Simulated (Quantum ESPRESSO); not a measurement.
# Magnetic state of FeBO3 from several starts, part 2 of 2

Wanted: the moments of FeBO3 and the energy of each order that was tried.

Quantum ESPRESSO 7.5; PBE with U = 4.5 eV on Fe d (ortho-atomic projectors); plane waves with GBRV 1.5 PBE potentials, no spin-orbit coupling.

So far, absolute magnetization (μB): step 2 (start 1: ferro ++) 10.0.

### Step 3. Run 2, typed as antiferro +−

The input, pw.in:

```
&CONTROL
  calculation = 'scf'
  prefix = 'pwscf'
  outdir = './tmp'
  pseudo_dir = './pseudo'
  disk_io = 'nowf'
/
&SYSTEM
  ibrav = 0
  celldm(1) = 8
  nat = 10
  ntyp = 4
  ecutwfc = 40
  ecutrho = 280
  nbnd = 50
  occupations = 'smearing'
  smearing = 'fd'
  degauss = 0.00367493
  nspin = 2
  starting_magnetization(1) = 0.25
  starting_magnetization(2) = -0.25
  starting_magnetization(3) = 0
  starting_magnetization(4) = 0
/
&ELECTRONS
  conv_thr = 2d-08
  electron_maxstep = 150
  mixing_beta = 0.3
/
ATOMIC_SPECIES
Fe1    55.8450 fe_pbe_v1.5.uspp.F.UPF
Fe2    55.8450 fe_pbe_v1.5.uspp.F.UPF
B      10.8100 b_pbe_v1.4.uspp.F.UPF
O      15.9990 o_pbe_v1.2.uspp.F.UPF
CELL_PARAMETERS alat
   0.5463670657824    0.3154451724974    1.1411583635084
  -0.5463670657824    0.3154451724974    1.1411583635084
   0.0000000000000   -0.6308903450185    1.1411583635084
ATOMIC_POSITIONS crystal
Fe1     0.0000000000    0.0000000000    0.0000000000
Fe2     0.5000000000    0.5000000000    0.5000000000
B       0.2500000000    0.2500000000    0.2500000000
B       0.7500000000    0.7500000000    0.7500000000
O       0.5481000000    0.9519000000    0.2500000000
O       0.2500000000    0.5481000000    0.9519000000
O       0.9519000000    0.2500000000    0.5481000000
O       0.4519000000    0.0481000000    0.7500000000
O       0.7500000000    0.4519000000    0.0481000000
O       0.0481000000    0.7500000000    0.4519000000
K_POINTS automatic
6 6 6 0 0 0
HUBBARD {ortho-atomic}
U Fe1-3d 4.5000
U Fe2-3d 4.5000
```

Started as:

```bash
$ OMP_NUM_THREADS=1 mpirun -n 4 pw.x -nk 4 -in pw.in > pw.out
```

The program printed:

```text
[banner, memory and clock lines left out]
Program PWSCF v.7.5 starts

     Message from routine setup:
     using ibrav=0 with symmetry is DISCOURAGED, use correct ibrav instead

     bravais-lattice index     =            0
     lattice parameter (alat)  =       8.0000  a.u.
     unit-cell volume          =     604.1928 (a.u.)^3
     number of atoms/cell      =           10
     number of atomic types    =            4
     number of electrons       =        74.00
     number of Kohn-Sham states=           50
     kinetic-energy cutoff     =      40.0000  Ry
     charge density cutoff     =     280.0000  Ry
     scf convergence threshold =      2.0E-08
     mixing beta               =       0.3000
     number of iterations used =            8  plain     mixing
     Exchange-correlation= SLA  PW   PBE  PBE
                           (   1   4   3   4   0   0   0)
     Hubbard projectors: ortho-atomic
     Hubbard parameters of DFT+U (Dudarev formulation) in eV:
     U(Fe1-3d) =  4.5000
     U(Fe2-3d) =  4.5000

     Internal variables: lda_plus_u =T, lda_plus_u_kind = 0

     Internal variables: orbital_resolved =F, hub_pot_fix =F, apply_U = F

     celldm(1)=   8.000000  celldm(2)=   0.000000  celldm(3)=   0.000000
     celldm(4)=   0.000000  celldm(5)=   0.000000  celldm(6)=   0.000000

     crystal axes: (cart. coord. in units of alat)
               a(1) = (   0.546367   0.315445   1.141158 )
               a(2) = (  -0.546367   0.315445   1.141158 )
               a(3) = (   0.000000  -0.630890   1.141158 )

     reciprocal axes: (cart. coord. in units 2 pi/alat)
               b(1) = (  0.915136  0.528354  0.292101 )
               b(2) = ( -0.915136  0.528354  0.292101 )
               b(3) = (  0.000000 -1.056708  0.292101 )

     PseudoPot. # 1 for Fe read from file:
     fe_pbe_v1.5.uspp.F.UPF
     Pseudo is Ultrasoft + core correction, Zval = 16.0

     PseudoPot. # 2 for Fe read from file:
     fe_pbe_v1.5.uspp.F.UPF
     Pseudo is Ultrasoft + core correction, Zval = 16.0

     PseudoPot. # 3 for B  read from file:
     b_pbe_v1.4.uspp.F.UPF
     Pseudo is Ultrasoft + core correction, Zval =  3.0

     PseudoPot. # 4 for O  read from file:
     o_pbe_v1.2.uspp.F.UPF
     Pseudo is Ultrasoft + core correction, Zval =  6.0

     atomic species   valence    mass     pseudopotential
     Fe1              16.00    55.84500     Fe( 1.00)
     Fe2              16.00    55.84500     Fe( 1.00)
     B                 3.00    10.81000     B ( 1.00)
     O                 6.00    15.99900     O ( 1.00)

     Starting magnetic structure
     atomic species   magnetization
     Fe1             0.250
     Fe2            -0.250
     B               0.000
     O               0.000

      6 Sym. Ops., with inversion, found

   Cartesian axes

     site n.     atom                  positions (alat units)
         1        Fe1    tau(   1) = (   0.0000000   0.0000000   0.0000000  )
         2        Fe2    tau(   2) = (   0.0000000  -0.0000000   1.7117375  )
         3        B      tau(   3) = (   0.0000000  -0.0000000   0.8558688  )
         4        B      tau(   4) = (   0.0000000  -0.0000000   2.5676063  )
         5        O      tau(   5) = (  -0.2206230   0.3154452   1.9970271  )
         6        O      tau(   6) = (  -0.1628720  -0.3487877   1.9970271  )
         7        O      tau(   7) = (   0.3834950   0.0333426   1.9970271  )
         8        O      tau(   8) = (   0.2206230  -0.3154452   1.4264480  )
         9        O      tau(   9) = (   0.1628720   0.3487877   1.4264480  )
        10        O      tau(  10) = (  -0.3834950  -0.0333426   1.4264480  )

     number of k points=    40  Fermi-Dirac smearing, width (Ry)=  0.0037
                       cart. coord. in units 2pi/alat
        k(    1) = (   0.0000000   0.0000000   0.0000000), wk =   0.0046296
        k(    2) = (   0.0000000  -0.1761179   0.0486835), wk =   0.0277778
        k(    3) = (   0.0000000  -0.3522359   0.0973670), wk =   0.0277778
        k(    4) = (  -0.0000000   0.5283538  -0.1460504), wk =   0.0138889
        k(    5) = (  -0.1525226  -0.0880590   0.0973670), wk =   0.0277778
        [... 35 further k-points ...]

     Dense  grid:    47815 G-vectors     FFT dimensions: (  60,  60,  60)

     Smooth grid:    20671 G-vectors     FFT dimensions: (  45,  45,  45)

     Check: negative core charge=   -0.000027
     Generating pointlists ...
     new r_m :   0.1976 (alat units)  1.5811 (a.u.) for type    1
     new r_m :   0.1976 (alat units)  1.5811 (a.u.) for type    2
     new r_m :   0.1344 (alat units)  1.0750 (a.u.) for type    3
     new r_m :   0.1344 (alat units)  1.0750 (a.u.) for type    4

     Initial potential from superposition of free atoms

     starting charge      71.9994, renormalised to      74.0000

     STARTING HUBBARD OCCUPATIONS:

     =================== HUBBARD OCCUPATIONS ===================
     ------------------------ ATOM    1 ------------------------
     Tr[ns(  1)] (up, down, total) =   5.00000  0.00000  5.00000
     Atomic magnetic moment for atom   1 =   5.00000
     [... lines left out ...]
     ------------------------ ATOM    2 ------------------------
     Tr[ns(  2)] (up, down, total) =   0.00000  5.00000  5.00000
     Atomic magnetic moment for atom   2 =  -5.00000
     [... lines left out ...]
     Number of occupied Hubbard levels =   10.0000

     Atomic wfc used for Hubbard projectors are orthogonalized

     Starting wfcs are   58 randomized atomic wfcs

     Self-consistent Calculation

     iteration #  1     ecut=    40.00 Ry     beta= 0.30
     Davidson diagonalization with overlap
     ethr =  1.00E-02,  avg # of iterations =  3.3

     =================== HUBBARD OCCUPATIONS ===================
     ------------------------ ATOM    1 ------------------------
     Tr[ns(  1)] (up, down, total) =   4.96055  0.26335  5.22391
     Atomic magnetic moment for atom   1 =   4.69720
     [... lines left out ...]
     ------------------------ ATOM    2 ------------------------
     Tr[ns(  2)] (up, down, total) =   0.26335  4.96054  5.22389
     Atomic magnetic moment for atom   2 =  -4.69718
     [... lines left out ...]
     Number of occupied Hubbard levels =   10.4478

     total energy              =    -707.17940311 Ry
     estimated scf accuracy    <       1.68023708 Ry

     total magnetization       =    -0.00 Bohr mag/cell
     absolute magnetization    =     9.51 Bohr mag/cell

     iteration #  2     ecut=    40.00 Ry     beta= 0.30
     Davidson diagonalization with overlap
     ethr =  2.27E-03,  avg # of iterations =  2.0

     total energy              =    -707.47933301 Ry
     estimated scf accuracy    <       0.12541802 Ry

     total magnetization       =     0.00 Bohr mag/cell
     absolute magnetization    =     8.79 Bohr mag/cell

     [... further iterations left out ...]

     iteration # 11     ecut=    40.00 Ry     beta= 0.30
     Davidson diagonalization with overlap
     ethr =  8.82E-09,  avg # of iterations =  2.0

     total energy              =    -707.50810743 Ry
     estimated scf accuracy    <       0.00000006 Ry

     total magnetization       =    -0.00 Bohr mag/cell
     absolute magnetization    =     8.98 Bohr mag/cell

     iteration # 12     ecut=    40.00 Ry     beta= 0.30
     Davidson diagonalization with overlap
     ethr =  8.22E-11,  avg # of iterations =  2.1

     Magnetic moment per site  (integrated on atomic sphere of radius R)
     atom   1 (R=0.198)  charge= 13.0205  magn=  4.0206
     atom   2 (R=0.198)  charge= 13.0205  magn= -4.0206
     atom   3 (R=0.134)  charge=  0.7615  magn=  0.0000
     atom   4 (R=0.134)  charge=  0.7615  magn=  0.0000
     atom   5 (R=0.134)  charge=  3.6814  magn= -0.0000
     atom   6 (R=0.134)  charge=  3.6814  magn= -0.0000
     atom   7 (R=0.134)  charge=  3.6814  magn= -0.0000
     atom   8 (R=0.134)  charge=  3.6814  magn= -0.0000
     atom   9 (R=0.134)  charge=  3.6814  magn= -0.0000
     atom  10 (R=0.134)  charge=  3.6814  magn= -0.0000

     End of self-consistent calculation

     =================== HUBBARD OCCUPATIONS ===================
     ------------------------ ATOM    1 ------------------------
     Tr[ns(  1)] (up, down, total) =   4.97867  0.67034  5.64901
     Atomic magnetic moment for atom   1 =   4.30833
     [... lines left out ...]
     ------------------------ ATOM    2 ------------------------
     Tr[ns(  2)] (up, down, total) =   0.67034  4.97867  5.64901
     Atomic magnetic moment for atom   2 =  -4.30832
     [... lines left out ...]
     Number of occupied Hubbard levels =   11.2980

     [... lines left out ...]
     the Fermi energy is     9.3168 ev

!    total energy              =    -707.50810757 Ry
     estimated scf accuracy    <          2.8E-09 Ry
     smearing contrib. (-TS)   =      -0.00000000 Ry
     internal energy E=F+TS    =    -707.50810757 Ry

     The total energy is F=E-TS. E is the sum of the following terms:
     one-electron contribution =    -373.70928593 Ry
     hartree contribution      =     224.16606925 Ry
     xc contribution           =    -108.67516697 Ry
     ewald contribution        =    -449.47652747 Ry
     Hubbard energy            =       0.18680355 Ry

     total magnetization       =     0.00 Bohr mag/cell
     absolute magnetization    =     8.98 Bohr mag/cell

     convergence has been achieved in  12 iterations
```

Elapsed: 60 s, on 4 MPI ranks of Intel Xeon Platinum 8488C (Sapphire Rapids), shared host; peak memory 0.78 GiB; 4 min of CPU time.

Spin moment in the atom's sphere by atom:

```
atom  spin moment in the atom's sphere (μB)
 Fe1                                   4.02
 Fe2                                  -4.02
  B3                                   0.00
  B4                                   0.00
  O5                                   0.00
  O6                                   0.00
  O7                                   0.00
  O8                                   0.00
  O9                                   0.00
 O10                                   0.00
```

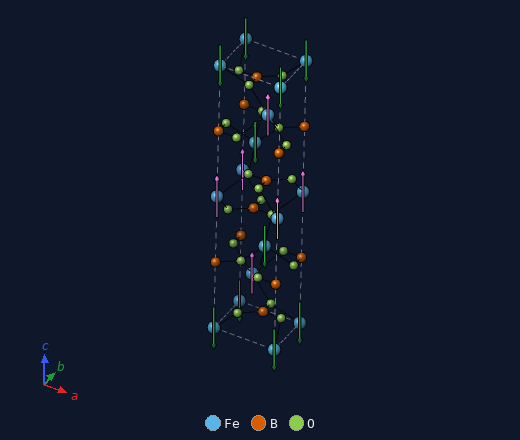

Spin moment in the atom's sphere as arrows, the longest 4.02 μB. Up and down stand for the sign. Arrows give size and sign along the axis of quantisation, drawn up and down the page. The two directions have two colours. Bonds to atoms that aren't drawn are left out. Some periodic images of atoms are drawn too.

Numbers from this step:

* smearing term TS: 6.76e-11 eV
* magnetization: 0 μB
* absolute magnetization: 8.982 μB
* final state: antiferromagnetic

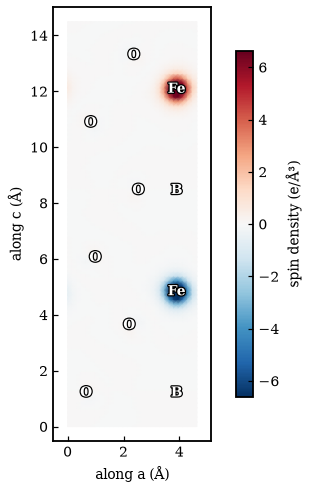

Spin density in the ac plane of the conventional cell at fractional y = 0.333, with atoms of Fe and B and O within 0.2 Å of it. The map starts off the cell's origin, so that atoms lie inside it.

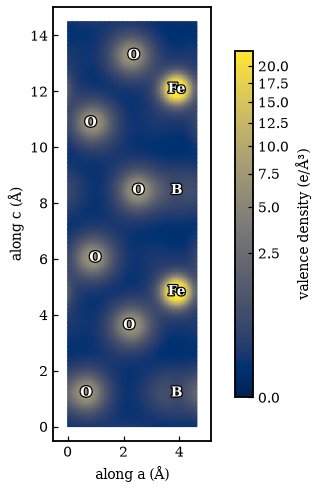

Valence density in the ac plane of the conventional cell at fractional y = 0.333, with atoms of Fe and B and O within 0.2 Å of it. It is the smooth field of the valence electrons, not physical close to the nuclei. The map starts off the cell's origin, so that atoms lie inside it. The colour scale is stretched toward low values.

### Step 4. Run 3, typed as no spin polarisation

pw.in, as its differences from that of step 3:

```diff
@@ -11,3 +11,3 @@
   nat = 10
-  ntyp = 4
+  ntyp = 3
   ecutwfc = 40
@@ -18,7 +18,2 @@
   degauss = 0.00367493
-  nspin = 2
-  starting_magnetization(1) = 0.25
-  starting_magnetization(2) = -0.25
-  starting_magnetization(3) = 0
-  starting_magnetization(4) = 0
 /
@@ -30,4 +25,3 @@
 ATOMIC_SPECIES
-Fe1    55.8450 fe_pbe_v1.5.uspp.F.UPF
-Fe2    55.8450 fe_pbe_v1.5.uspp.F.UPF
+Fe     55.8450 fe_pbe_v1.5.uspp.F.UPF
 B      10.8100 b_pbe_v1.4.uspp.F.UPF
@@ -39,4 +33,4 @@
 ATOMIC_POSITIONS crystal
-Fe1     0.0000000000    0.0000000000    0.0000000000
-Fe2     0.5000000000    0.5000000000    0.5000000000
+Fe      0.0000000000    0.0000000000    0.0000000000
+Fe      0.5000000000    0.5000000000    0.5000000000
 B       0.2500000000    0.2500000000    0.2500000000
@@ -52,3 +46,2 @@
 HUBBARD {ortho-atomic}
-U Fe1-3d 4.5000
-U Fe2-3d 4.5000
+U Fe-3d 4.5000
```

The program printed:

```text
     [... lines left out ...]
Program PWSCF v.7.5 starts
     [... lines left out ...]
     number of atoms/cell      =           10
     [... lines left out ...]
     number of electrons       =        74.00
     number of Kohn-Sham states=           50
     kinetic-energy cutoff     =      40.0000  Ry
     charge density cutoff     =     280.0000  Ry
     scf convergence threshold =      2.0E-08
     [... lines left out ...]
     12 Sym. Ops., with inversion, found ( 6 have fractional translation)
     [... lines left out ...]
     number of k points=    32  Fermi-Dirac smearing, width (Ry)=  0.0037
     [... lines left out ...]
     iteration # 14     ecut=    40.00 Ry     beta= 0.30
     [... lines left out ...]
     Tr[ns(  1)] =   6.18070
     [... lines left out ...]
     Tr[ns(  2)] =   6.18070
     [... lines left out ...]
     the Fermi energy is     7.8735 ev
!    total energy              =    -707.14084589 Ry
     estimated scf accuracy    <       0.00000001 Ry
     smearing contrib. (-TS)   =      -0.00634399 Ry
     [... lines left out ...]
     convergence has been achieved in  14 iterations
```

It took 30 s on 4 MPI ranks; peak memory 0.56 GiB.

Read from the output:

| Quantity | Value |
| --- | --- |
| smearing term TS | 0.08631 eV |
| final state | non-magnetic (no spin polarisation) |

### Step 5. Energies of the orders

An order is kept where moments of 0.15 μB or more survive with the typed signs; meshes match where a doubled cell samples the same k points as the first cell.

Orders:

```
               start        final state  typed order kept  energy over the lowest (meV a seeded atom)  largest site moment (μB)  net moment (μB a cell of the first run)  mesh matched  CPU time (s)
            ferro ++      ferromagnetic               yes                                       125.7                     4.072                                       10           yes         219.9
        antiferro +-  antiferromagnetic               yes                                           0                     4.021                                        0           yes         239.3
no spin polarisation       non-magnetic                 -                                        2498                         0                                        0           yes           120
```

### Step 6. Occupations of the corrected shells in the lowest state

Occupations of the Hubbard shells:

```
block  type  shell  spin  electrons             occupation numbers
    1   Fe1     3d    up      4.979  0.993 0.993 0.997 0.997 0.998
    1   Fe1     3d  down     0.6703  0.056 0.056 0.080 0.239 0.239
    2   Fe2     3d    up     0.6703  0.056 0.056 0.080 0.239 0.239
    2   Fe2     3d  down      4.979  0.993 0.993 0.997 0.997 0.998
```

### Step 7. What came out

```yaml
lowest_state_found: antiferromagnetic (from antiferro +-)
largest_site_moment: 4.02 μB
next_state_with_moments: ferromagnetic, 126 meV a seeded atom higher
state_without_moments_under_the_same_u: 2498 meV a seeded atom higher
```

In words: Under a U the spinless run pays the Hubbard penalty of a partly filled shell, so its energy overstates what forming the moments gains. Only these 3 starts were compared; other wavevectors, canted and longer-period orders were not.

[Logs and program files are shortened in this print: banners, set-up blocks, solver, clock and traceback lines can be left out without a mark of their own.]

[Logs are printed without paths, hosts, clocks, repeated set-up lines and the standing remarks that a program may print on its own settings, such as how far it seeks lower states.]

[Hosts, paths, dates, database ids (printed as entryN), source tags and the programs' standing remarks are cut or masked in the printed files.]

[Where a cell is said to come from a database of computed structures, the database is the Materials Project.]
